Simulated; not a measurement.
# C₃H₈O₂Zn: single points with varied inputs, part 2 of 2

Gaussian basis; the settings change from run to run. The steps go on from the part before.

**6. SVWN5/cc-pVTZ**

This run has coordinates scaled by 0.92, a grid of angular degree 23, high accuracy.

File in.yaml:

```yaml
crystal:
  periodic: [false, false, false]
  atoms:
    - {symbol: C, position_ang: [-0.443620, 0.184623, 1.335963]}
    - {symbol: C, position_ang: [-0.053053, -0.803926, 0.429712]}
    - {symbol: C, position_ang: [1.309249, -0.720937, 0.133839]}
    - {symbol: O, position_ang: [-0.772532, -0.772712, -0.643468]}
    - {symbol: Zn, position_ang: [-0.821180, 0.523628, -1.627781]}
    - {symbol: O, position_ang: [-0.871461, 1.705043, -2.744150]}
    - {symbol: H, position_ang: [-0.250349, 1.100837, 0.956763]}
    - {symbol: H, position_ang: [-1.428613, 0.120048, 1.521268]}
    - {symbol: H, position_ang: [0.051562, 0.107132, 2.207956]}
    - {symbol: H, position_ang: [-0.229228, -1.705767, 0.853419]}
    - {symbol: H, position_ang: [1.526058, 0.180948, -0.265566]}
    - {symbol: H, position_ang: [1.875613, -0.832890, 0.957486]}
    - {symbol: H, position_ang: [1.566878, -1.429252, -0.529708]}
    - {symbol: H, position_ang: [-1.459315, 2.343236, -2.585733]}
basis:
  gaussian: {orbitals: cc-pVTZ, final_grid: {core_spheres: 8, valence_spheres: 7, degree: 23}}
hamiltonian: {xc: {name: SVWN5}}
accuracy: high
```

The run is started by

```bash
dft run in.yaml --threads 4 --pin off --events-out ev --progress --plain --max-ram 11315MiB
```

Standard output:

```text
Functional definition: SVWN5
  name "SVWN5"
  cite "Dirac, Proc. Camb. Phil. Soc. 26, 376 (1930) doi:10.1017/S0305004100016108"
  cite "Slater, Phys. Rev. 81, 385 (1951) doi:10.1103/PhysRev.81.385"
  cite "Vosko, Wilk & Nusair, Can. J. Phys. 58, 1200 (1980) doi:10.1139/p80-159"
  exchange = slater_x
  correlation = vwn5_c
5906 factors; integrals over basis functions are off by at most 1.9e-8 eV
mean field evaluation 1: about -55586.7999 eV, gradient 1.4e2 eV
mean field evaluation 2: about -55418.8984 eV, gradient 3.4e2 eV
mean field evaluation 4: about -55616.4653 eV, gradient 4.7e1 eV
mean field evaluation 8: about -55620.2293 eV, gradient 4.5e-1 eV
mean field evaluation 16: about -55620.2213 eV, gradient 9.8e-4 eV
mean field -55620.22129501 eV, -2044.0054318515 hartree, gradient 4.5e-8 eV, S^2 0.000000; 0 other end points of the search recorded, 0 dependent functions left out
reference -55620.22130081 eV, -2044.0054320648 hartree; 36, 36 occupied and 294, 294 virtual orbitals, 5906 factors
Total energy: -55620.22130081 eV, -2044.0054320648 hartree
```

Wall time 27 s (4 threads of Arm Neoverse V2, shared host); peak memory 3.5 GiB.

**7. revPBE/aug-cc-pVDZ**

Set apart from the defaults: charge +1, multiplicity 2, restricted open-shell orbitals, finite nuclei.

File in.yaml:

```yaml
crystal:
  periodic: [false, false, false]
  atoms:
    - {symbol: C, position_ang: [-0.482195, 0.200677, 1.452134]}
    - {symbol: C, position_ang: [-0.057666, -0.873833, 0.467079]}
    - {symbol: C, position_ang: [1.423097, -0.783628, 0.145477]}
    - {symbol: O, position_ang: [-0.839709, -0.839904, -0.699422]}
    - {symbol: Zn, position_ang: [-0.892587, 0.569161, -1.769327]}
    - {symbol: O, position_ang: [-0.947241, 1.853307, -2.982772]}
    - {symbol: H, position_ang: [-0.272118, 1.196562, 1.039960]}
    - {symbol: H, position_ang: [-1.552841, 0.130487, 1.653553]}
    - {symbol: H, position_ang: [0.056046, 0.116448, 2.399952]}
    - {symbol: H, position_ang: [-0.249161, -1.854095, 0.927629]}
    - {symbol: H, position_ang: [1.658759, 0.196683, -0.288658]}
    - {symbol: H, position_ang: [2.038710, -0.905316, 1.040746]}
    - {symbol: H, position_ang: [1.703128, -1.553535, -0.575769]}
    - {symbol: H, position_ang: [-1.586212, 2.546995, -2.810579]}
basis:
  gaussian: {orbitals: aug-cc-pVDZ, nuclear_model: gaussian}
total_charge: 1
magnetization: {spin_polarized: false, initial_magnetization: 1}
hamiltonian: {xc: {name: revPBE}}
```

The command is unchanged.

Standard output:

```text
Functional definition: revPBE
  name "revPBE"
  cite "Zhang & Yang, Phys. Rev. Lett. 80, 890 (1998) doi:10.1103/PhysRevLett.80.890"
  cite "Perdew, Burke & Ernzerhof, Phys. Rev. Lett. 77, 3865 (1996) doi:10.1103/PhysRevLett.77.3865"
  parameter kappa = 1.245
  parameter beta = 0.06672455060314922
  exchange = pbe_x(kappa = kappa, mu = beta*pi^2/3)
  correlation = pbe_c(beta = beta)
2157 factors; their error is unknown
mean field evaluation 1: about -55682.1810 eV, gradient 1.8e2 eV
mean field evaluation 2: about -55284.3439 eV, gradient 4.8e2 eV
mean field evaluation 4: about -55657.5952 eV, gradient 1.8e2 eV
mean field evaluation 8: about -55742.2232 eV, gradient 2.5e1 eV
mean field evaluation 16: about -55682.1783 eV, gradient 1.8e2 eV
mean field evaluation 32: about -55742.8295 eV, gradient 1.3e1 eV
mean field evaluation 64: about -55743.6700 eV, gradient 2.3e0 eV
mean field evaluation 96: about -55712.0102 eV, gradient 6.2e1 eV
mean field -55743.74158953 eV, -2048.5447189500 hartree, gradient 1.3e-5 eV, S^2 0.750000; 7 other end points of the search recorded, 0 dependent functions left out
reference -55743.74168086 eV, -2048.5447223062 hartree; 36, 35 occupied and 210, 211 virtual orbitals, 2157 factors
Total energy: -55743.74168086 eV, -2048.5447223062 hartree
```

It took 42 s on 4 threads of Arm Neoverse V2, shared host.

**8. RPA/def2-SVP**

Set apart from the defaults: a grid of angular degree 47, a point charge of -1.00 e beside it.

in.yaml, as its differences from that of step 7:

```diff
@@ -18,5 +18,4 @@
 basis:
-  gaussian: {orbitals: aug-cc-pVDZ, nuclear_model: gaussian}
-total_charge: 1
-magnetization: {spin_polarized: false, initial_magnetization: 1}
-hamiltonian: {xc: {name: revPBE}}
+  gaussian: {orbitals: def2-SVP, final_grid: {core_spheres: 20, valence_spheres: 16, degree: 47}, point_charges: [{charge: -1.00, position_ang: [5.736, -0.455, -0.142]}]}
+hamiltonian: {xc: {name: PBE0}}
+correlation: {method: rpa}
```

Launched as before.

Standard output:

```text
Functional definition: PBE0
  name "PBE0"
  cite "Adamo & Barone, J. Chem. Phys. 110, 6158 (1999) doi:10.1063/1.478522"
  cite "Perdew, Burke & Ernzerhof, Phys. Rev. Lett. 77, 3865 (1996) doi:10.1103/PhysRevLett.77.3865"
  parent pbe
  parameter a = 0.25
  parameter kappa = 0.804
  parameter beta = 0.06672455060314922
  exchange = (1 - a)*pbe_x(kappa = kappa, mu = beta*pi^2/3) + a*exact_x
  correlation = pbe_c(beta = beta)
1407 factors; integrals over basis functions are off by at most 1.6e-3 eV
mean field evaluation 1: about -55714.2466 eV, gradient 8.4e1 eV
mean field evaluation 2: about -55714.6264 eV, gradient 8.4e1 eV
mean field evaluation 4: about -55727.9646 eV, gradient 1.9e1 eV
mean field evaluation 8: about -55728.6997 eV, gradient 6.0e-1 eV
mean field evaluation 16: about -55728.7151 eV, gradient 1.5e-4 eV
mean field -55728.71505162 eV, -2047.9925038673 hartree, gradient 1.2e-6 eV, S^2 0.000000; 0 other end points of the search recorded, 0 dependent functions left out
10 core orbitals not correlated: weight in the atoms' cores, before any rotation towards them, 1.000 or more for the frozen orbitals, at most 0.000 for the correlated occupied ones
reference -55656.26453223 eV, -2045.3299963886 hartree; 26, 26 occupied and 105, 105 virtual orbitals, 1407 factors
Total energy: -55700.00015701 eV, -2046.9372509542 hartree
```

Wall time 5.5 s (4 threads of Arm Neoverse V2, shared host).

**9. r2SCAN0/cc-pVTZ-DK**

Set apart from the defaults: a grid of angular degree 23.

in.yaml, as its differences from that of step 8:

```diff
@@ -18,4 +18,3 @@
 basis:
-  gaussian: {orbitals: def2-SVP, final_grid: {core_spheres: 20, valence_spheres: 16, degree: 47}, point_charges: [{charge: -1.00, position_ang: [5.736, -0.455, -0.142]}]}
-hamiltonian: {xc: {name: PBE0}}
-correlation: {method: rpa}
+  gaussian: {orbitals: cc-pVTZ-DK, final_grid: {core_spheres: 8, valence_spheres: 7, degree: 23}}
+hamiltonian: {xc: {name: r2SCAN0}}
```

Launched as before.

Standard output:

```text
Functional definition: r2SCAN0
  name "r2SCAN0"
  cite "Bursch, Neugebauer, Ehlert & Grimme, J. Chem. Phys. 156, 134105 (2022) doi:10.1063/5.0086040"
  cite "Furness, Kaplan, Ning, Perdew & Sun, J. Phys. Chem. Lett. 11, 8208 (2020) doi:10.1021/acs.jpclett.0c02405"
  cite "Furness, Kaplan, Ning, Perdew & Sun, J. Phys. Chem. Lett. 11, 9248 (2020) doi:10.1021/acs.jpclett.0c03077"
  parent r2scan
  parameter a = 0.25
  parameter k0 = 0.174
  parameter k1 = 0.065
  parameter a1 = 4.9479
  exchange = (1 - a)*r2scan_x(k0 = k0, k1 = k1, a1 = a1) + a*exact_x
  correlation = r2scan_c
1977 factors; their error is unknown
mean field evaluation 1: about -56191.1984 eV, gradient 9.0e1 eV
mean field evaluation 2: about -56163.8765 eV, gradient 1.6e2 eV
mean field evaluation 4: about -56205.9237 eV, gradient 7.8e0 eV
mean field evaluation 8: about -56206.0086 eV, gradient 3.3e-1 eV
mean field evaluation 16: about -56206.1612 eV, gradient 2.7e-4 eV
mean field -56206.16123907 eV, -2065.5383276313 hartree, gradient 1.8e-5 eV, S^2 0.000000; 0 other end points of the search recorded, 0 dependent functions left out
reference -56206.16125340 eV, -2065.5383281580 hartree; 36, 36 occupied and 294, 294 virtual orbitals, 1977 factors
Total energy: -56206.16125340 eV, -2065.5383281580 hartree
Relativity: scalar
```

It took 6.5 s on 4 threads of Arm Neoverse V2, shared host; peak memory 0.93 GiB.

**10. wB97X/pcseg-2**

in.yaml, as its differences from that of step 9:

```diff
@@ -18,3 +18,3 @@
 basis:
-  gaussian: {orbitals: cc-pVTZ-DK, final_grid: {core_spheres: 8, valence_spheres: 7, degree: 23}}
-hamiltonian: {xc: {name: r2SCAN0}}
+  gaussian: {orbitals: pcseg-2}
+hamiltonian: {xc: {name: wB97X}}
```

The command is unchanged.

Standard output:

```text
Functional definition: wB97X
  name "wB97X"
  cite "Chai & Head-Gordon, J. Chem. Phys. 128, 084106 (2008) doi:10.1063/1.2834918"
  cite "Becke, J. Chem. Phys. 107, 8554 (1997) doi:10.1063/1.475007"
  parameter omega = 0.3/bohr
  parameter cx = 0.157706
  parameter cx1 = 0.726479
  parameter cx2 = 1.04760
  parameter cx3 = -5.70635
  parameter cx4 = 13.2794
  parameter css1 = -4.33879
  parameter css2 = 18.2308
  parameter css3 = -31.7430
  parameter css4 = 17.2901
  parameter cos1 = 2.37031
  parameter cos2 = -11.3995
  parameter cos3 = 6.58405
  parameter cos4 = -3.78132
  # The coefficients of nought are those of the uniform gas.
  exchange = spin_sum(e_x_unif_sr(omega)*poly(b97_u_x, 1 - cx, cx1, cx2, cx3, cx4)) + cx*exact_x_sr(omega)
      + exact_x_lr(omega)
  correlation = spin_sum(e_c_pw_same_spin*poly(b97_u_same, 1, css1, css2, css3, css4))
      + integral(e_c_pw_opposite_spin*poly(b97_u_opposite, 1, cos1, cos2, cos3, cos4))
1690 factors; their error is unknown
396 factors; integrals over basis functions are off by at most 7.0e-6 eV
mean field evaluation 1: about -55747.6522 eV, gradient 8.5e1 eV
mean field evaluation 2: about -55743.1652 eV, gradient 1.1e2 eV
mean field evaluation 4: about -55759.7396 eV, gradient 4.3e0 eV
mean field evaluation 8: about -55759.7664 eV, gradient 3.3e-1 eV
mean field evaluation 16: about -55759.8918 eV, gradient 1.3e-3 eV
mean field -55759.89178110 eV, -2049.1382275433 hartree, gradient 4.4e-5 eV, S^2 0.000000; 0 other end points of the search recorded, 0 dependent functions left out
reference -55759.89173551 eV, -2049.1382258679 hartree; 36, 36 occupied and 282, 282 virtual orbitals, 1690 factors
Total energy: -55759.89173551 eV, -2049.1382258679 hartree
```

Run time: 13 s. Hardware: 4 threads of Arm Neoverse V2, shared host; peak memory 1 GiB.

**11. All runs side by side**

```tsv
level	charge	multiplicity	geometry	functions	energy (eV)	time
r2SCAN/def2-TZVPD	0	1	relaxed	314	-55755.138	12 s
BLYP/def2-SVP	0	1	relaxed	141	-55742.803	1.9 s
CAM-B3LYP/def2-TZVP	0	1	shaken	251	-55756.225	5.5 s
PBE/cc-pVTZ	1	2	shaken	330	-55733.692	19 s
SVWN5/cc-pVTZ	0	1	scaled	330	-55620.221	27 s
revPBE/aug-cc-pVDZ	1	2	relaxed	246	-55743.742	42 s
RPA/def2-SVP	0	1	relaxed, point charge	141	-55700.000	5.5 s
r2SCAN0/cc-pVTZ-DK	0	1	relaxed	330	-56206.161	6.5 s
wB97X/pcseg-2	0	1	relaxed	318	-55759.892	13 s
```

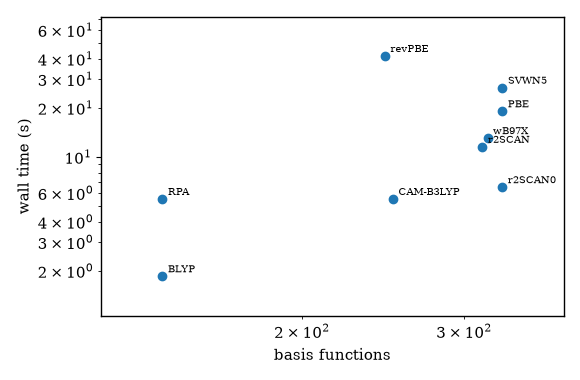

Wall time against the number of basis functions (shared host).

**12. What came out**

This closing draws on all 2 parts.

```
                                         quantity                     value
                                             runs                         9
                                         quickest      BLYP/def2-SVP, 1.9 s
                                          slowest  revPBE/aug-cc-pVDZ, 42 s
spread of total energies, same state and geometry                  463.4 eV
```

What this shows: revPBE/aug-cc-pVDZ took 22 times as long as BLYP/def2-SVP. The jobs differ in tasks and options as well as level. The totals spread over 463 eV; they can't be compared across methods or bases. Some of these runs are scalar-relativistic and others not, which shifts the totals of all-electron atoms past neon by several eV an atom and more; core potentials, where a basis has them, take the core out of the total altogether. At the PBE0-D4/def2-TZVP geometry and in the same state, the sound runs without point charges leave forces up to 0.93 eV/Å (BLYP/def2-SVP), against 11.2 eV/Å where the atoms were moved.
